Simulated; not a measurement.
# Structure of Sc₂Te₃

Sc₂Te₃ in the triclinic space group P1̄; a = 7.033 Å, b = 7.033 Å, c = 13.582 Å, α = 80.1°, β = 85.0° and γ = 60.0°. Cell and atoms were relaxed with PBEsol.

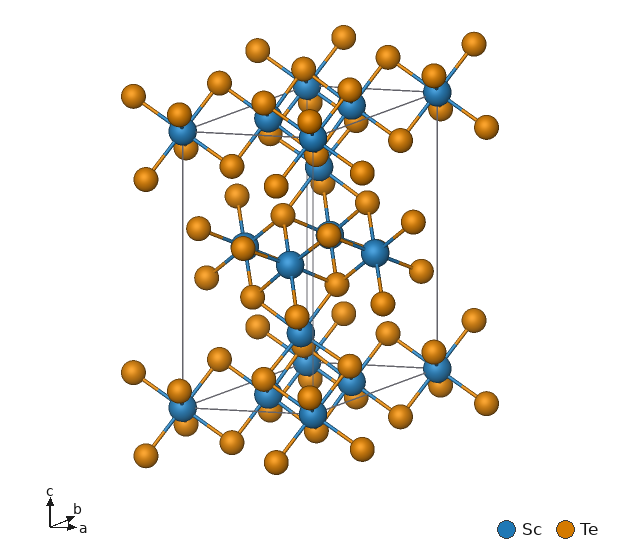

Thin lines mark the conventional cell. Atoms beyond the cell are drawn where they complete the neighbours of those inside.

## Read from the plot

1. How many Te atoms surround each Sc, and how are they arranged?
2. And seen from Te: to which atoms is it bound?
3. Which formula do these two numbers give?

## Answers

1. Six Te, at the corners of an octahedron, 2.85–2.93 Å away.
2. To four Sc.
3. Each Sc has 6 bonds to Te and each Te has 4 to Sc, so there are 6/4 Te for each Sc: Sc₂Te₃.

Whether Sc₂Te₃ takes this structure at room conditions isn't tested here.

Run time: 15 min on 4 threads of Arm Neoverse V2, shared host (cell relaxation, PBEsol, Sc2Te3, 20 atoms, k-mesh 7×7×3, cutoff 420 eV).
